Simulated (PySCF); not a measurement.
# C₅H₁₃N: NMR shifts, electronic excitations and K edges in gas and solvents

Aim: compute the NMR shifts, electronic excitations and K edges of C₅H₁₃N (`CNC(C)(C)C`), and see what a dielectric continuum does where one was used.

Computed with PySCF 2.14.0, with density-fitted response routines of our own, on a single molecule, in the gas phase or a continuum. Atoms are numbered from 0 throughout.

**The experiment to reproduce.**

From Pretsch, Buehlmann, Badertscher, Structure Determination of Organic Compounds, 4th ed. (2009), for a solution: 13C shift of C2 against TMS 50.4 ppm; 13C shift of C3, C4, C5 against TMS 28.2 ppm.

The runs below are set against these values where they give the same quantity.

## (1) The molecule as given

19 atoms, charge 0, multiplicity 1; geometry from: GFN2-xTB.

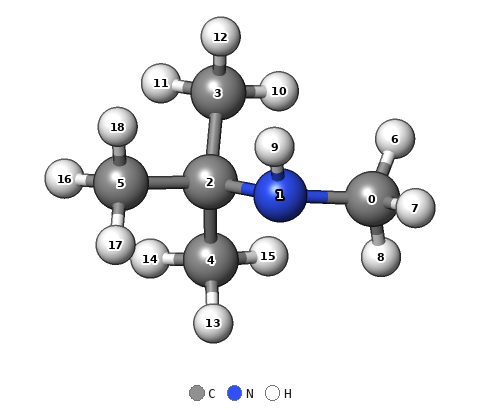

As it starts; carbon grey, nitrogen blue, hydrogen white, atoms numbered.

## (2) Optimising the geometry at PBE0-D3(BJ)/def2-SVP

The job: settings as JSON, then the geometry in Å.

```
{"job": {"xc": "PBE0", "basis": "def2-SVP", "d3": "d3bj", "grid": 1, "kind": "geom"}, "charge": 0, "multiplicity": 1}
C      2.026385    -0.651181    -0.061588
N      0.841842    -0.473251     0.751761
C     -0.356614     0.059714     0.106442
C     -0.161622     1.473474    -0.470016
C     -0.807125    -0.893224    -1.004108
C     -1.436534     0.105928     1.193612
H      2.393085     0.267034    -0.543777
H      2.818758    -1.037414     0.578977
H      1.825985    -1.391678    -0.834007
H      1.067457     0.114142     1.548787
H      0.554709     1.465470    -1.288507
H     -1.105963     1.855429    -0.849545
H      0.200098     2.151933     0.301563
H     -0.826099    -1.912797    -0.628709
H     -1.805084    -0.623565    -1.339705
H     -0.138643    -0.846403    -1.859688
H     -2.388102     0.422520     0.775359
H     -1.554897    -0.879852     1.634642
H     -1.157442     0.802973     1.981046
```

Launch:

```bash
$ OMP_NUM_THREADS=1 python probes_run.py task.json out
```

This one command runs all jobs of the session in turn.

The program printed:

```text
step   0  E = -252.62697548  max force = 0.012410
step   1  E = -252.62875393  max force = 0.001867
step   2  E = -252.62878263  max force = 0.000484
step   3  E = -252.62878960  max force = 0.000317
optimisation converged
```

Wall time 2 min (1 thread, shared host).

Along the way:

| step | energy from step 0 (eV) | largest force component (eV/Å) |
| --- | --- | --- |
| 0 | 0.0000 | 0.6381 |
| 1 | -0.0484 | 0.0960 |
| 2 | -0.0492 | 0.0249 |
| 3 | -0.0494 | 0.0163 |

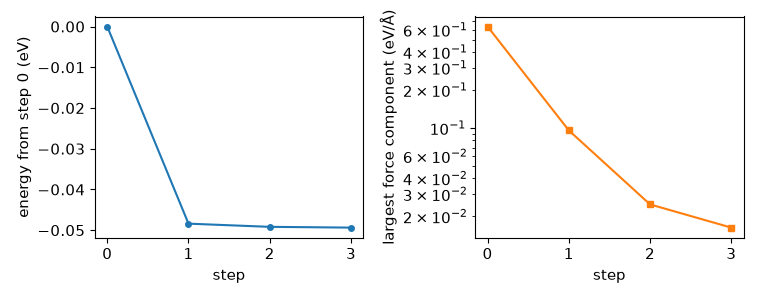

Energy and largest force along the relaxation.

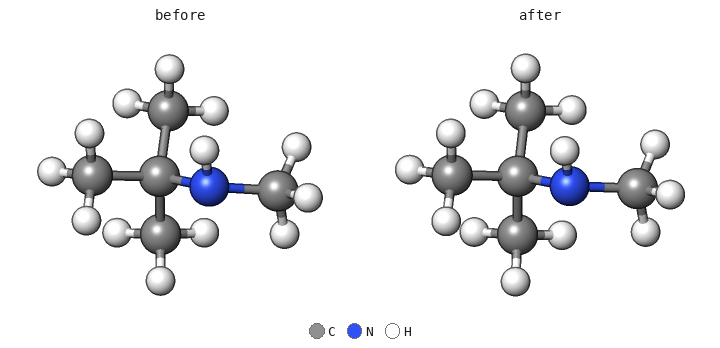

The geometry before (left) and after (right).

Distances of close pairs at the start and the end, largest changes first:

| bond | before (Å) | after (Å) | change (Å) |
| --- | --- | --- | --- |
| C5–H18 | 1.088 | 1.103 | +0.015 |
| C3–H11 | 1.087 | 1.101 | +0.014 |
| C4–H15 | 1.087 | 1.100 | +0.014 |
| C5–H16 | 1.087 | 1.100 | +0.014 |
| C4–H13 | 1.087 | 1.100 | +0.014 |
| C5–H17 | 1.086 | 1.100 | +0.013 |
| C4–H14 | 1.087 | 1.100 | +0.013 |
| C3–H10 | 1.088 | 1.101 | +0.013 |

The end geometry stands in the next job.

| at the end point | value |
| --- | --- |
| point group (found at 0.08 Å tolerance) | C1 |
| rotational constants (GHz, main isotopes) | 4.374, 2.641, 2.632 |
| dipole moment (D) | 0.80 |

## (3) NMR shieldings: PBE0/pcSseg-1 in chloroform

The job: settings as JSON, then the geometry in Å.

```
{"job": {"kind": "nmr", "xc": "PBE0", "basis": "pcSseg-1", "solvent": "chloroform", "pop": true}, "charge": 0, "multiplicity": 1}
C      1.996176    -0.597368    -0.042406
N      0.832451    -0.464936     0.798566
C     -0.397208     0.055953     0.199025
C     -0.228787     1.466952    -0.384762
C     -0.871540    -0.901934    -0.894592
C     -1.436455     0.092528     1.318295
H      2.337603     0.333314    -0.544009
H      2.836772    -0.969942     0.562325
H      1.822035    -1.346184    -0.830348
H      1.059576     0.096604     1.615840
H      0.505985     1.481369    -1.204144
H     -1.179735     1.848405    -0.787977
H      0.114127     2.170577     0.391249
H     -0.926586    -1.927595    -0.500272
H     -1.868412    -0.609469    -1.256535
H     -0.194498    -0.901869    -1.762161
H     -2.411150     0.442426     0.946906
H     -1.559529    -0.909725     1.754015
H     -1.120004     0.777259     2.122638
```

With the program's defaults for keys left out, this is: GIAO PBE0/pcSseg-1 NMR shielding, non-relativistic, IEF-PCM chloroform.

The program printed:

```text
coarse grid: 14552 points
cycle   1  E = -252.6763677410  dE =  3.379e-01  |g| = 4.517e-01  |ddm| = 3.522e+00
cycle   2  E = -252.6677293535  dE =  8.638e-03  |g| = 5.003e-01  |ddm| = 8.692e-01
cycle   3  E = -252.7302017731  dE = -6.247e-02  |g| = 4.261e-02  |ddm| = 4.729e-01
cycle   4  E = -252.7304612989  dE = -2.595e-04  |g| = 2.337e-02  |ddm| = 5.178e-02
cycle   5  E = -252.7305760252  dE = -1.147e-04  |g| = 3.525e-03  |ddm| = 2.127e-02
cycle   6  E = -252.7305784068  dE = -2.382e-06  |g| = 9.252e-04  |ddm| = 3.602e-03
final grid: 136872 points
cycle   7  E = -252.7667158229  dE = -5.695e-05  |g| = 9.840e-03  |ddm| = 3.891e-02
cycle   8  E = -252.7667067636  dE =  9.059e-06  |g| = 1.156e-02  |ddm| = 2.005e-02
cycle   9  E = -252.7667412779  dE = -3.451e-05  |g| = 6.697e-04  |ddm| = 1.089e-02
cycle  10  E = -252.7667413622  dE = -8.436e-08  |g| = 2.700e-04  |ddm| = 7.881e-04
cycle  11  E = -252.7667413781  dE = -1.588e-08  |g| = 3.839e-05  |ddm| = 2.093e-04
cycle  12  E = -252.7667413783  dE = -2.235e-10  |g| = 2.051e-05  |ddm| = 4.943e-05
converged SCF energy = -252.7667413783

GIAO shielding tensors (ppm)
atom      isotropic    diamagn.    paramagn.     s11        s22        s33       span
  0 C      154.747     244.555     -89.808    133.344    146.047    184.850     51.506
  1 N      202.912     321.327    -118.415    162.320    185.742    260.674     98.354
  2 C      135.472     241.396    -105.924    119.648    130.181    156.588     36.940
  3 C      159.099     249.052     -89.953    130.792    157.993    188.512     57.721
  4 C      156.985     248.325     -91.340    134.458    150.533    185.963     51.505
  5 C      150.031     247.474     -97.443    129.660    134.498    185.936     56.276
  6 H       28.793      29.985      -1.192     23.654     27.351     35.374     11.720
  7 H       28.809      28.231       0.577     24.121     26.384     35.921     11.801
  8 H       28.989      30.060      -1.072     24.286     27.670     35.009     10.723
  9 H       31.420      35.068      -3.647     22.310     31.797     40.154     17.843
 10 H       29.449      31.522      -2.073     25.253     28.507     34.587      9.334
 11 H       30.300      31.184      -0.884     26.573     28.134     36.193      9.620
 12 H       30.849      31.530      -0.681     27.475     27.907     37.166      9.691
 13 H       30.481      30.923      -0.441     27.205     27.446     36.793      9.588
 14 H       30.367      31.014      -0.647     26.812     28.161     36.129      9.317
 15 H       29.822      31.477      -1.655     25.886     28.576     35.004      9.118
 16 H       30.201      30.457      -0.256     26.587     27.684     36.331      9.744
 17 H       30.146      30.407      -0.262     26.830     27.761     35.845      9.015
 18 H       30.362      30.954      -0.592     27.021     28.036     36.029      9.009
```

It took 79 s on 1 thread, shared host.

The references, computed at this level on geometries of the same kind, shield at (ppm): 1H TMS 31.25, 13C TMS 185.2, 15N NH3 267.8. Their shielding less the atom's gives the shift. The references are single molecules in the same continuum, so shifts against H2O, NH3, PH3, H3PO4 or CFCl3 are not on the usual liquid scales and can be off by tens of ppm. Atoms listed in one row are averaged.

| atoms | environment | σ (ppm) | δ (ppm) | measured |
| --- | --- | --- | --- | --- |
| C2 | fully substituted sp3 carbon bonded to N | 135.5 | 49.7 | 50.4 |
| C0 | methyl carbon bonded to N | 154.7 | 30.4 | – |
| C3, C4, C5 | methyl carbon | 155.4 | 29.8 | 28.2 |
| H6, H7, H8 | hydrogen on a methyl carbon bonded to N | 28.86 | 2.38 | – |
| H10, H11, H12, H13, H14 and 4 more | hydrogen on a methyl carbon | 30.22 | 1.03 | – |
| H9 | hydrogen on an amine nitrogen | 31.42 | -0.17 | – |
| N1 | amine nitrogen | 202.9 | 64.9 | – |

Sources of the measured values: solution, not stated per compound (mostly CDCl3 or CCl4); Pretsch, Buehlmann, Badertscher, Structure Determination of Organic Compounds, 4th ed. (2009), against TMS.

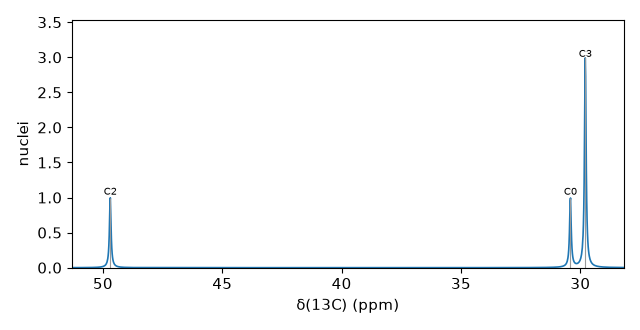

13C lines at the computed shifts, without couplings. Lines are broadened to a width of 0.08 ppm (Lorentzian).

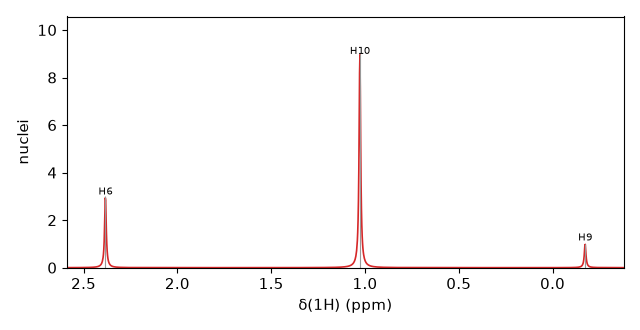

1H lines at the computed shifts, without couplings. Lines are broadened to a width of 0.01 ppm (Lorentzian).

Charges from the same density, by scheme (e):

| atoms | Mulliken | IAO | Hirshfeld | ESP fit |
| --- | --- | --- | --- | --- |
| C0 | -0.12 | -0.30 | -0.08 | -0.02 |
| N1 | -0.48 | -0.43 | -0.17 | -0.85 |
| C2 | -0.39 | 0.15 | 0.06 | 0.82 |
| C3, C4, C5 | -0.18 | -0.42 | -0.12 | -0.59 |

ESP fit charges:

C0 -0.02; N1 -0.85; C2 0.82; C3 -0.52; C4 -0.58; C5 -0.67; H6 0.02; H7 0.09; H8 0.07; H9 0.39; H10 0.13; H11 0.11; H12 0.12; H13 0.15; H14 0.13; H15 0.15; H16 0.18; H17 0.15; H18 0.14

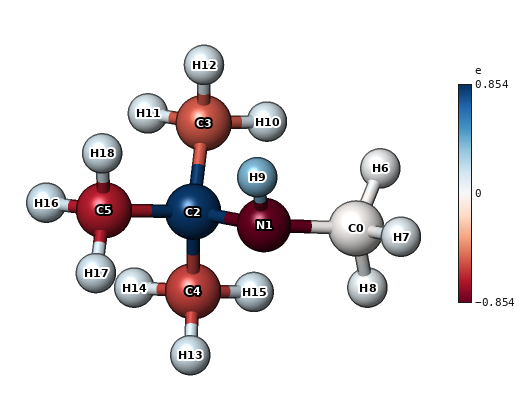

ESP fit charges, as colours on the atoms.

Mayer bond orders: C0–N1 1.00, N1–C2 0.97, C2–C3 1.00, C2–C4 1.00, C2–C5 1.02.

## (4) Nuclear shieldings: PBE0/pcSseg-1 in dimethylsulfoxide

Settings changed since step 3:

```diff
@@ -1,2 +1,2 @@
-{"job": {"kind": "nmr", "xc": "PBE0", "basis": "pcSseg-1", "solvent": "chloroform", "pop": true}, "charge": 0, "multiplicity": 1}
+{"job": {"kind": "nmr", "xc": "PBE0", "basis": "pcSseg-1", "solvent": "dimethylsulfoxide", "pop": false}, "charge": 0, "multiplicity": 1}
 C      1.996176    -0.597368    -0.042406
```

With the program's defaults for keys left out, this is: GIAO PBE0/pcSseg-1 NMR shielding, non-relativistic, IEF-PCM dimethylsulfoxide.

The program printed:

```text
coarse grid: 14552 points
cycle   1  E = -252.6788475849  dE =  3.355e-01  |g| = 4.482e-01  |ddm| = 3.521e+00
cycle   2  E = -252.6715430157  dE =  7.305e-03  |g| = 4.917e-01  |ddm| = 8.428e-01
cycle   3  E = -252.7318065314  dE = -6.026e-02  |g| = 4.007e-02  |ddm| = 4.535e-01
cycle   4  E = -252.7320274022  dE = -2.209e-04  |g| = 2.276e-02  |ddm| = 4.838e-02
cycle   5  E = -252.7321357665  dE = -1.084e-04  |g| = 3.441e-03  |ddm| = 2.035e-02
cycle   6  E = -252.7321380484  dE = -2.282e-06  |g| = 8.731e-04  |ddm| = 3.442e-03
final grid: 136872 points
cycle   7  E = -252.7682562484  dE = -5.714e-05  |g| = 9.784e-03  |ddm| = 3.877e-02
cycle   8  E = -252.7682479749  dE =  8.273e-06  |g| = 1.139e-02  |ddm| = 1.983e-02
cycle   9  E = -252.7682814826  dE = -3.351e-05  |g| = 6.311e-04  |ddm| = 1.057e-02
cycle  10  E = -252.7682815561  dE = -7.351e-08  |g| = 2.674e-04  |ddm| = 7.420e-04
cycle  11  E = -252.7682815718  dE = -1.566e-08  |g| = 3.734e-05  |ddm| = 2.068e-04
cycle  12  E = -252.7682815720  dE = -2.158e-10  |g| = 1.947e-05  |ddm| = 4.770e-05
converged SCF energy = -252.7682815720

GIAO shielding tensors (ppm)
atom      isotropic    diamagn.    paramagn.     s11        s22        s33       span
  0 C      154.915     244.596     -89.680    133.542    146.097    185.107     51.566
  1 N      204.090     321.754    -117.664    163.369    187.543    261.358     97.989
  2 C      135.480     241.325    -105.846    119.647    130.155    156.636     36.989
  3 C      159.582     249.119     -89.537    131.700    158.261    188.786     57.087
  4 C      156.968     248.483     -91.515    134.105    150.662    186.136     52.032
  5 C      150.218     247.631     -97.412    129.786    134.643    186.226     56.440
  6 H       28.760      29.944      -1.184     23.612     27.318     35.352     11.740
  7 H       28.803      28.226       0.578     24.098     26.368     35.944     11.846
  8 H       28.994      30.069      -1.075     24.277     27.674     35.030     10.753
  9 H       31.248      35.041      -3.794     22.168     31.491     40.084     17.916
 10 H       29.443      31.513      -2.070     25.222     28.496     34.610      9.388
 11 H       30.290      31.175      -0.884     26.547     28.108     36.217      9.670
 12 H       30.793      31.499      -0.706     27.383     27.845     37.149      9.766
 13 H       30.571      31.029      -0.458     27.310     27.547     36.855      9.546
 14 H       30.317      30.997      -0.680     26.752     28.105     36.094      9.342
 15 H       29.777      31.466      -1.689     25.846     28.516     34.969      9.123
 16 H       30.158      30.438      -0.280     26.528     27.635     36.312      9.783
 17 H       30.244      30.517      -0.273     26.946     27.860     35.925      8.979
 18 H       30.292      30.924      -0.632     26.930     27.960     35.985      9.055
```

Run time: 67 s. Hardware: 1 thread, shared host.

In short: δ C2 50.0, C0 30.6, C3 29.9, N1 64.5, H6 2.39, H10 1.03 ppm (means over like atoms).

## (5) Shielding tensors: PBE0/pcSseg-1 in water

Settings changed since step 4:

```diff
@@ -1,2 +1,2 @@
-{"job": {"kind": "nmr", "xc": "PBE0", "basis": "pcSseg-1", "solvent": "dimethylsulfoxide", "pop": false}, "charge": 0, "multiplicity": 1}
+{"job": {"kind": "nmr", "xc": "PBE0", "basis": "pcSseg-1", "solvent": "water", "pop": false}, "charge": 0, "multiplicity": 1}
 C      1.996176    -0.597368    -0.042406
```

With the program's defaults for keys left out, this is: GIAO PBE0/pcSseg-1 NMR shielding, non-relativistic, IEF-PCM water.

The program printed:

```text
coarse grid: 14552 points
cycle   1  E = -252.6789759209  dE =  3.354e-01  |g| = 4.480e-01  |ddm| = 3.521e+00
cycle   2  E = -252.6717370410  dE =  7.239e-03  |g| = 4.912e-01  |ddm| = 8.416e-01
cycle   3  E = -252.7318930935  dE = -6.016e-02  |g| = 3.995e-02  |ddm| = 4.526e-01
cycle   4  E = -252.7321121734  dE = -2.191e-04  |g| = 2.273e-02  |ddm| = 4.822e-02
cycle   5  E = -252.7322202285  dE = -1.081e-04  |g| = 3.437e-03  |ddm| = 2.031e-02
cycle   6  E = -252.7322225066  dE = -2.278e-06  |g| = 8.708e-04  |ddm| = 3.437e-03
final grid: 136872 points
cycle   7  E = -252.7683396383  dE = -5.715e-05  |g| = 9.782e-03  |ddm| = 3.876e-02
cycle   8  E = -252.7683314044  dE =  8.234e-06  |g| = 1.138e-02  |ddm| = 1.982e-02
cycle   9  E = -252.7683648627  dE = -3.346e-05  |g| = 6.291e-04  |ddm| = 1.056e-02
cycle  10  E = -252.7683649357  dE = -7.298e-08  |g| = 2.673e-04  |ddm| = 7.399e-04
cycle  11  E = -252.7683649514  dE = -1.566e-08  |g| = 3.730e-05  |ddm| = 2.067e-04
cycle  12  E = -252.7683649516  dE = -2.167e-10  |g| = 1.943e-05  |ddm| = 4.767e-05
converged SCF energy = -252.7683649516

GIAO shielding tensors (ppm)
atom      isotropic    diamagn.    paramagn.     s11        s22        s33       span
  0 C      154.924     244.597     -89.674    133.552    146.098    185.120     51.569
  1 N      204.152     321.778    -117.626    163.424    187.637    261.395     97.971
  2 C      135.480     241.322    -105.842    119.647    130.153    156.639     36.992
  3 C      159.609     249.122     -89.513    131.750    158.276    188.801     57.051
  4 C      156.965     248.492     -91.526    134.082    150.669    186.145     52.063
  5 C      150.227     247.639     -97.412    129.791    134.650    186.240     56.450
  6 H       28.758      29.941      -1.183     23.609     27.316     35.350     11.741
  7 H       28.803      28.225       0.578     24.097     26.367     35.946     11.848
  8 H       28.994      30.069      -1.075     24.277     27.674     35.031     10.754
  9 H       31.238      35.040      -3.802     22.160     31.474     40.080     17.920
 10 H       29.442      31.512      -2.070     25.220     28.495     34.611      9.391
 11 H       30.290      31.174      -0.884     26.545     28.107     36.218      9.673
 12 H       30.789      31.497      -0.707     27.378     27.842     37.148      9.770
 13 H       30.576      31.035      -0.459     27.316     27.553     36.859      9.543
 14 H       30.314      30.996      -0.682     26.748     28.102     36.092      9.344
 15 H       29.774      31.465      -1.691     25.843     28.512     34.967      9.123
 16 H       30.156      30.437      -0.281     26.525     27.632     36.310      9.785
 17 H       30.250      30.524      -0.274     26.953     27.866     35.930      8.977
 18 H       30.288      30.922      -0.634     26.925     27.955     35.982      9.057
```

It took 62 s on 1 thread, shared host.

Key values: δ C2 50.0, C0 30.6, C3 29.9, N1 64.4, H6 2.39, H10 1.03 ppm (means over like atoms).

## (6) NMR shieldings: WP04/pcSseg-1 in chloroform

Settings changed since step 5:

```diff
@@ -1,2 +1,2 @@
-{"job": {"kind": "nmr", "xc": "PBE0", "basis": "pcSseg-1", "solvent": "water", "pop": false}, "charge": 0, "multiplicity": 1}
+{"job": {"kind": "nmr", "xc": "WP04", "basis": "pcSseg-1", "solvent": "chloroform", "pop": false}, "charge": 0, "multiplicity": 1}
 C      1.996176    -0.597368    -0.042406
```

Method: GIAO WP04/pcSseg-1 NMR shielding, non-relativistic, IEF-PCM chloroform.

The program printed:

```text
coarse grid: 14552 points
cycle   1  E = -259.4750834070  dE =  2.210e-01  |g| = 7.690e-01  |ddm| = 3.618e+00
cycle   2  E = -259.3761409568  dE =  9.894e-02  |g| = 9.854e-01  |ddm| = 1.559e+00
cycle   3  E = -259.6227789264  dE = -2.466e-01  |g| = 9.351e-02  |ddm| = 1.001e+00
cycle   4  E = -259.6243236090  dE = -1.545e-03  |g| = 3.814e-02  |ddm| = 9.837e-02
cycle   5  E = -259.6246282048  dE = -3.046e-04  |g| = 5.350e-03  |ddm| = 2.952e-02
cycle   6  E = -259.6246330363  dE = -4.831e-06  |g| = 2.328e-03  |ddm| = 5.903e-03
final grid: 136872 points
cycle   7  E = -259.6789020397  dE = -8.623e-05  |g| = 1.130e-02  |ddm| = 4.766e-02
cycle   8  E = -259.6788777613  dE =  2.428e-05  |g| = 1.489e-02  |ddm| = 2.276e-02
cycle   9  E = -259.6789352686  dE = -5.751e-05  |g| = 7.643e-04  |ddm| = 1.317e-02
cycle  10  E = -259.6789353735  dE = -1.049e-07  |g| = 3.515e-04  |ddm| = 8.753e-04
cycle  11  E = -259.6789354012  dE = -2.770e-08  |g| = 4.092e-05  |ddm| = 2.461e-04
cycle  12  E = -259.6789354015  dE = -2.773e-10  |g| = 1.787e-05  |ddm| = 4.279e-05
converged SCF energy = -259.6789354015

GIAO shielding tensors (ppm)
atom      isotropic    diamagn.    paramagn.     s11        s22        s33       span
  0 C      140.353     245.257    -104.904    119.424    131.475    170.160     50.736
  1 N      187.447     323.930    -136.484    148.250    174.047    240.044     91.794
  2 C      118.456     244.006    -125.551    102.845    112.950    139.573     36.728
  3 C      146.452     250.488    -104.036    120.999    144.652    173.705     52.706
  4 C      144.836     249.750    -104.914    124.442    138.129    171.937     47.495
  5 C      139.069     248.628    -109.558    120.346    124.728    172.134     51.788
  6 H       29.152      31.007      -1.856     24.418     27.798     35.239     10.821
  7 H       29.313      28.346       0.967     25.012     26.955     35.972     10.960
  8 H       29.384      31.068      -1.685     25.091     28.150     34.910      9.819
  9 H       31.441      35.699      -4.259     22.927     31.944     39.452     16.525
 10 H       29.884      32.831      -2.947     26.046     29.009     34.597      8.551
 11 H       30.639      31.765      -1.126     27.217     28.570     36.130      8.913
 12 H       31.030      32.363      -1.333     27.992     28.374     36.725      8.733
 13 H       30.707      31.732      -1.025     27.749     27.960     36.412      8.663
 14 H       30.700      31.570      -0.870     27.409     28.618     36.072      8.663
 15 H       30.212      32.732      -2.520     26.605     29.076     34.954      8.348
 16 H       30.565      30.818      -0.253     27.237     28.219     36.240      9.003
 17 H       30.462      30.972      -0.510     27.369     28.286     35.732      8.363
 18 H       30.682      31.530      -0.847     27.561     28.580     35.905      8.344
```

Run time: 60 s. Hardware: 1 thread, shared host.

This run: δ C2 54.7, C0 32.8, C3 29.7, N1 62.2, H6 2.27, H10 1.01 ppm (means over like atoms).

[end of part 1 of 2]
